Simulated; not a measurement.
# O_N (+1) in a 72-atom cell of GaN (P6_3mc), part 2 of 2

How does the lattice of GaN (P6_3mc) respond to O_N at charge +1, and which states lie at the filling edge? The model is a cell of 72 host atoms with 1 N taken out and 1 O put in.

Plane-wave PAW DFT, r2SCAN; relaxation and single points of a defect supercell at fixed charge in a uniform background.

So far: The structure; Relaxing the atoms, r2SCAN.

## 2. Relaxing the atoms, r2SCAN (continued)

Level of this step: plane-wave PAW DFT, r2SCAN; relaxation of all atoms of a defect supercell at fixed charge in a uniform background; PAW set soft_1.

Relaxation path:

```tsv
step	energy less that of the first step (eV)	largest force component (eV/Å)
1	0.0000	2.0268
2	-1.3976	0.9194
3	-1.9081	0.0479
4	-1.9090	0.0179
```

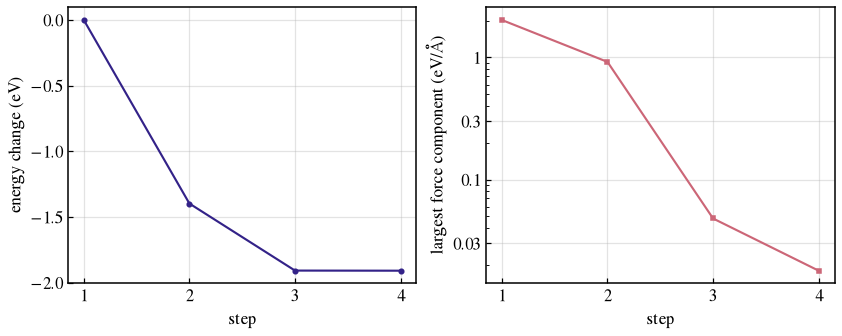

Energy and largest force along the relaxation.

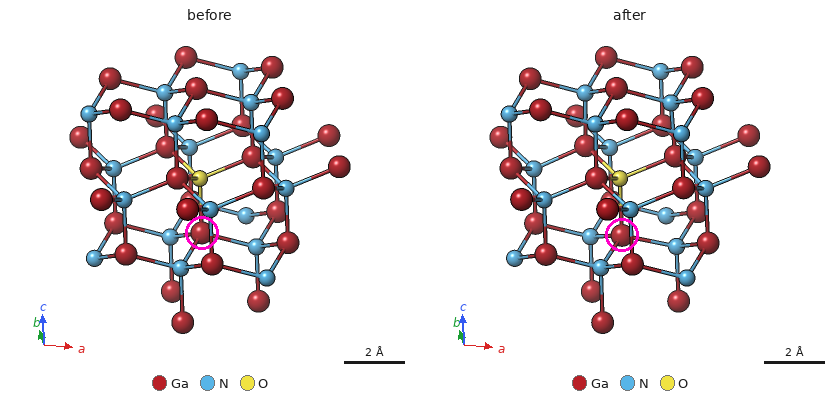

Before and after: the atoms that start within 5 Å of the centre. Ga33, which moves most, is ringed if it is among them.

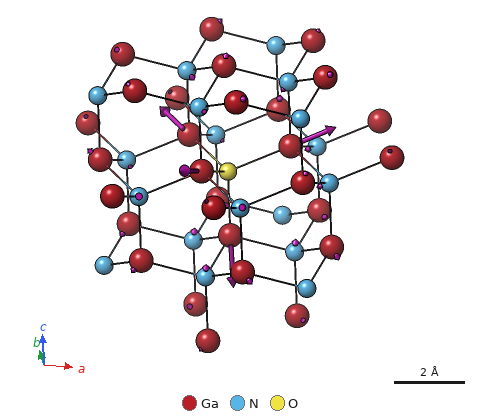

Displacements in the relaxation from the typed sites near the centre, exaggerated, the mean shift taken out; the longest in the cell stands for 0.09 Å.

The atoms that moved most (Å, from the sites as typed, ahead of the random displacement, the mean shift of all atoms taken out):

```tsv
atom	dx	dy	dz	length
Ga33	0.003	-0.003	-0.089	0.089
Ga34	-0.069	0.041	0.026	0.085
Ga58	0.062	0.040	0.025	0.078
Ga26	-0.004	-0.073	0.025	0.077
N36	0.004	-0.003	0.015	0.015
N28	0.003	-0.003	0.015	0.015
Ga25	0.011	-0.006	-0.008	0.015
Ga57	0.010	-0.008	-0.008	0.015
```

The largest force component ends at 0.0179 eV/Å, within the tolerance of 0.02 eV/Å. The energy fell by 1.91 eV, counted from the randomly displaced start.

Neighbours of O35 at the end:

```tsv
atom	distance (Å)
Ga26	2.024
Ga58	2.025
Ga34	2.027
Ga33	2.042
N36	3.161
N40	3.164
N60	3.167
N28	3.168
N64	3.169
N32	3.170
N27	3.173
N59	3.174
N67	3.175
N3	3.176
N11	3.176
N43	3.177
```

## 3. Single point

Defect states can disperse in a cell of this size, so the energy is taken again at a 2×2×2 shifted mesh, on the relaxed structure. This run also reports how far each state near the gap is spread.

The sampling is now a 2×2×2 shifted mesh.

qp1.point/input.yaml

```yaml
crystal:
  checkpoint: "../qp1.relax.run"
  host: checkpoint
total_charge: 1
basis:
  ecutwfc: 500
  xc_grid: 2
hamiltonian:
  xc: r2scan
  pseudopotentials: { kind: paw, paw: { folder: soft_1 } }
kpoints:
  mp_grid: { grid: [2, 2, 2], shift: [0.5, 0.5, 0.5] }
scf:
  occupations: { method: fermi_dirac, width: 0.01 }
  max_iter: 100
output:
  forces: true
  eigenvalues: true
  charged_corrections:
    epsilon: [5.83, 5.83, 6.02]
    static_epsilon: [10.1, 10.1, 11.19]
    defect_position: [0.555556, 0.444444, 0.437947]
  eigenstates: { localisation: true }
  populations: true
  band_densities: [{ bands: [v1, v1] }, { bands: [c1, c1] }]
  write_density: true
  write_potential: true
  volumetric_format: npy
checkpoint:
  read: "../qp1.relax.run"
  write: "../qp1.point.run"
  compress: false
  write_wavefunctions: false
  write_every: 100000
```

Run with:

```sh
$ dft run input.yaml --threads 8 --pin off --max-ram 15073MiB --backend cpu --events-out ev --progress --plain --runs-dir out
```

Numbers of over 12 decimals in the logs are rounded to 6 here.

Log:

```text
[...]
crystal.checkpoint: the structure is that of <dir>, a `relax` run, at its step 4: its result, under r2scan at a charge of 1 e; 72 atoms read, 0 with a starting moment; crystal.structure_sha256 for this input is
[...]
Crystal: 72 atoms, lattice volume = 818.845 Å³
Basis set: ecut = 500 eV, 20899 PW (Γ), exchange–correlation on 144×144×160 points (8 copies of the dense FFT grid, shifted against one another)
Bands: 396, of which v1, the nominal top of the filled ones, is band 324 counted from 1 (323 counted from 0)
Symmetry: 1 space group operations
[...]
k-points: 4 of 8 (time reversal used)
[...]
Stability of the state it starts from, as read at its close in the unpolarized treatment: not read negative (Ritz values of 1 − χ₀K, real part plus size of imaginary part, from 1.0 to 1.4, by its mixing steps under no symmetry)
[...]
SCF iter   7: F=-150544.414955 eV  HF=-150544.414955 eV  |F-HF|=5.13e-8  |Δ(HF+E_count)|=   5.61e-8  Δρ=3.51e-6  dr2=7.99e-8  dr2_τ=9.88e-9  ethr=1.54e-11  ⟨swp⟩=8.0  Hψ=10850  notcnv=0
SCF 1 converged in 7 iterations: F = -150544.414955 eV  dr2 = 7.99e-8
[...]
SCF converged after 7 iterations
Free energy (F): -150544.414955 eV
[...]
Internal energy: -150544.414955 eV  (E = F + TS)
E sigma→0 (E₀):  -150544.414955 eV
Fermi energy:    10.936242 eV
[...]
--- Forces (eV/Å), atoms counted from 1 ---
  atom   1  Ga    -0.00889165     0.00693542     0.00141865
  atom   2  Ga     0.00822593    -0.01307546     0.00457986
  [... 23 atoms left out ...]
  atom  26  Ga     0.01293470    -0.02177246    -0.00097366
  atom  27  N      0.01080057    -0.01615610    -0.00153823
  atom  28  N     -0.00651492     0.02027799    -0.00437308
  [... 3 atoms left out ...]
  atom  32  N     -0.00863687     0.01160735    -0.00729897
  atom  33  Ga    -0.00760690     0.00817912    -0.01043113
  atom  34  Ga     0.00457230    -0.00894883    -0.00931293
  atom  35  O     -0.00356038    -0.00167999    -0.00228271
  atom  36  N     -0.00892974     0.01109161     0.00265269
  [... 3 atoms left out ...]
  atom  40  N     -0.00931557     0.01035927    -0.00834319
  [... 17 atoms left out ...]
  atom  58  Ga     0.01912277    -0.00026987     0.00058551
  [... 14 atoms left out ...]
  max |Σ_I F_I| component: 1.03e-2 eV/Å
[...]
F Makov-Payne    = n/a  (the rows are of the electrons' constant alone; dft place-levels tells what screens the charge)
[...]
--- Band table (eV) ---
[...]
[... further k-points left out ...]
--- Löwdin populations: 72 sites ---
  site symbol       q [e]
     0     Ga     12.1377
     1     Ga     12.1386
  [... 23 atoms left out ...]
    25     Ga     12.0904
    26      N      5.8111
    27      N      5.8124
  [... 3 atoms left out ...]
    31      N      5.8112
    32     Ga     12.0904
    33     Ga     12.0906
    34      O      6.6728
    35      N      5.8125
  [... 3 atoms left out ...]
    39      N      5.8112
  [... 17 atoms left out ...]
    57     Ga     12.0904
  [... 14 atoms left out ...]
  spilling = 0.001708 (of n_electrons = 648.000000)
--- Band densities, each state counted as filled ---
  window                                       electrons  max residual (eV)  cut levels
  bands: [v1, v1]                               2.000000             3.3e-9           0
  bands: [c1, c1]                               2.000000             1.7e-4           0
```

Wall time 1.9 min (8 threads of Arm Neoverse V1, shared host); peak memory 7.4 GiB.

Under r2SCAN at a 2×2×2 shifted mesh the largest force component on this structure is 0.02 eV/Å.

States next to the filling edge at the first k-point, on the run's own zero (eigenstates.tsv). The participation number counts the atoms that a state is spread over, of 72; bands count from 0.

```tsv
spin	band	energy (eV)	occupation	participation	largest share on	share
both	318	8.768	2.00	41.4	N71	0.04
both	319	8.832	2.00	41.1	N31	0.05
both	320	8.847	2.00	45.6	N15	0.04
both	321	8.900	2.00	40.4	N12	0.04
both	322	9.100	2.00	44.6	N55	0.03
both	323	9.154	2.00	42.7	N23	0.04
both	324	13.126	0.00	51.7	O35	0.06
both	325	13.791	0.00	44.0	O35	0.07
both	326	14.083	0.00	60.1	N59	0.03
both	327	14.199	0.00	53.2	Ga37	0.04
both	328	14.421	0.00	68.2	Ga50	0.02
```

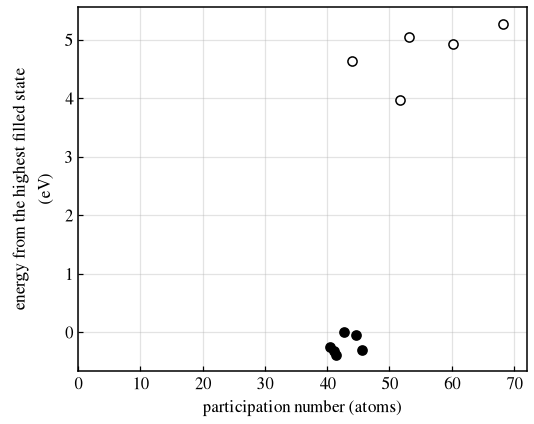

States next to the filling edge at the first k-point: energy against spread. Filled marks are occupied, open marks empty.

Under r2SCAN at the first k-point of a 2×2×2 shifted mesh, the highest filled state is spread over 43 of 72 atoms, and the lowest empty one, 3.97 eV above it, is spread over 52 of 72 atoms.

Löwdin populations of the atoms near the centre, and their excess over far atoms of the same element, which can also hold differences between inequivalent host sites (the log counts sites from 0):

```tsv
atom	distance from the centre (Å)	electrons	excess
O35	0.01	6.673	-
Ga26	2.02	12.090	-0.049
Ga34	2.03	12.091	-0.048
Ga58	2.03	12.090	-0.049
Ga33	2.04	12.090	-0.049
N36	3.16	5.813	0.001
N40	3.16	5.811	-0.001
N28	3.17	5.812	0.000
```

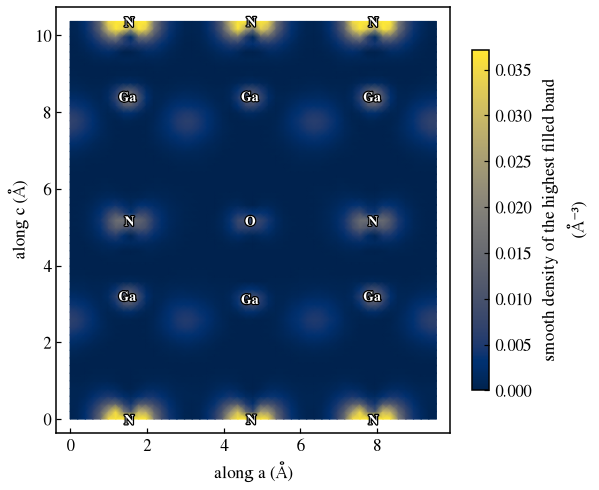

Smooth density of the highest filled band in the ac plane at fractional y = 0.444, through the centre, with atoms of Ga and N and O within 0.45 Å of it.

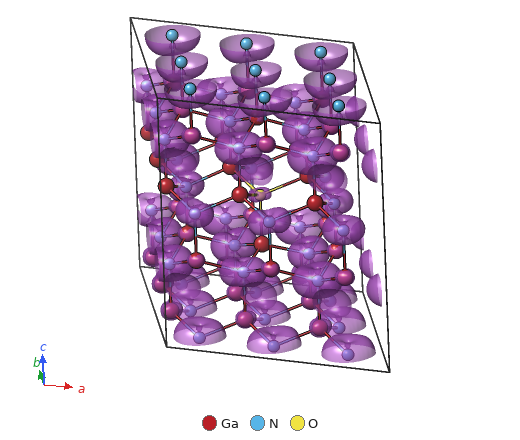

Surface of smooth density of the highest filled band = 0.0052 Å⁻³, which holds about 70 % of the integral of its size.

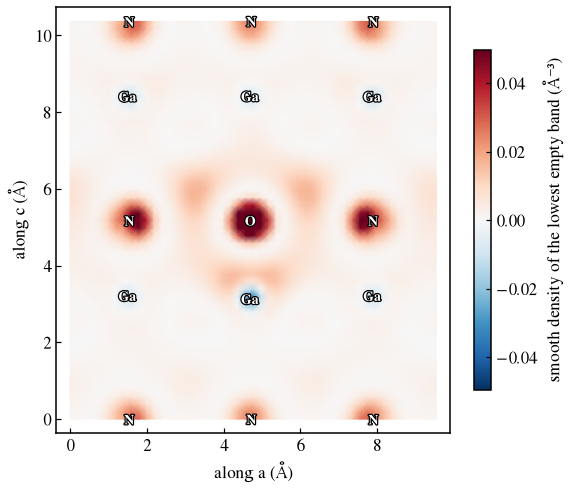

Smooth density of the lowest empty band in the ac plane at fractional y = 0.444, through the centre, with atoms of Ga and N and O within 0.45 Å of it.

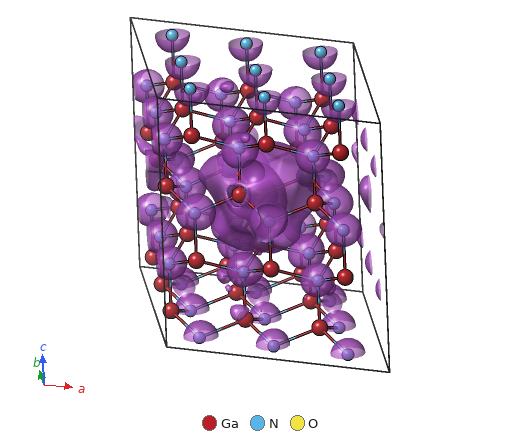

Surfaces of smooth density of the lowest empty band = ±0.0046 Å⁻³, which hold about 50 % of the integral of its size. The two colours are the two signs.

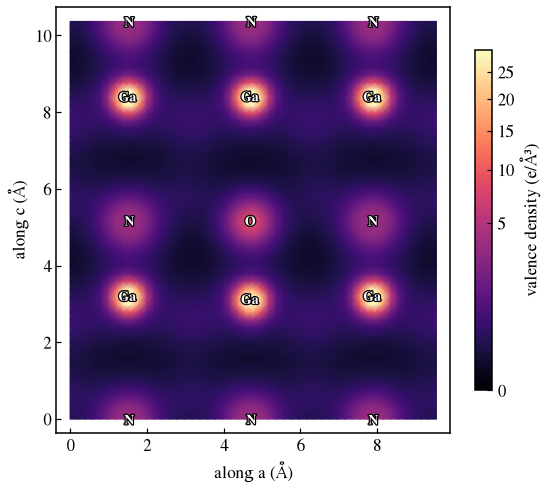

Valence density in the ac plane at fractional y = 0.444, through the centre, with atoms of Ga and N and O within 0.45 Å of it. It is the smooth field of the valence electrons, not physical close to the nuclei. The colour scale is stretched toward low values.

From the caveats of place-levels on the r2SCAN run of this state at a 2×2×2 shifted mesh, each cut to its opening words:

- charge +1: it parts from the run at its places by a charge that spreads by about 2.5 Å along one vector (1.4 Å or more is wide), by its potential at epsilon [5.83, 5.83, [...]

## 4. What came out

```yaml
charge: +1
total_moment: none, the run has no spin polarisation
energy_gained_in_the_first_finished_relaxation_of_this_state_as_set_up: 1.91 eV, from the randomly displaced start
largest_displacement_from_the_ideal_sites: 0.09 Å
neighbours_of_o35: Ga 2.02, Ga 2.02, Ga 2.03, Ga 2.04, N 3.16, N 3.16, N 3.17, N 3.17, N 3.17, N 3.17, N 3.17, N 3.17, N 3.18, N 3.18 Å
move_of_o35_off_its_site: 0.00 Å
highest_filled_state_at_the_first_k_point: spread over 43 of 72 atoms
lowest_empty_state_at_the_first_k_point: 3.97 eV above it, spread over 52 of 72 atoms
```

In words: At charge +1 the cell relaxes by 1.91 eV from its start (a figure that depends in part on that start) in its first finished relaxation; after the last one (r2SCAN) atoms stand up to 0.09 Å from the ideal sites; at the first k-point the highest filled state is spread over 43 of 72 atoms and the lowest empty one lies 3.97 eV above it. place-levels (r2SCAN) holds charge +1 at 0 μB, and puts (+1/0) at 2.40 eV (with band filling) (no change of the lowest state) above the valence top, with a gap of 2.35 eV. The energy fell by 1.909 eV from the randomly displaced start; against the sites as typed, Ga33 ends farthest off, by 0.09 Å, once the mean shift is taken out. Against a neutral run at the same places, place-levels reads the difference in charge as wide (2.45 Å where it is widest against the cell, wide from 1.43 Å); the carrier so read can be that of either run. Limits: r2SCAN makes the gap too small and tends to spread out bound carriers.

[Logs are printed without paths, hosts, clocks, repeated set-up lines and the standing remarks that a program may print on its own settings, such as how far it seeks lower states.]

[Hosts, paths, dates, database ids (printed as entryN), source tags and the programs' standing remarks are cut or masked in the printed files.]

[A defect's name tells the site on which it was built; relaxed atoms can leave that site.]

[For some hosts the program warned that the k-mesh of the response run may be too coarse for force constants and the static dielectric constant; such warnings are not shown here.]
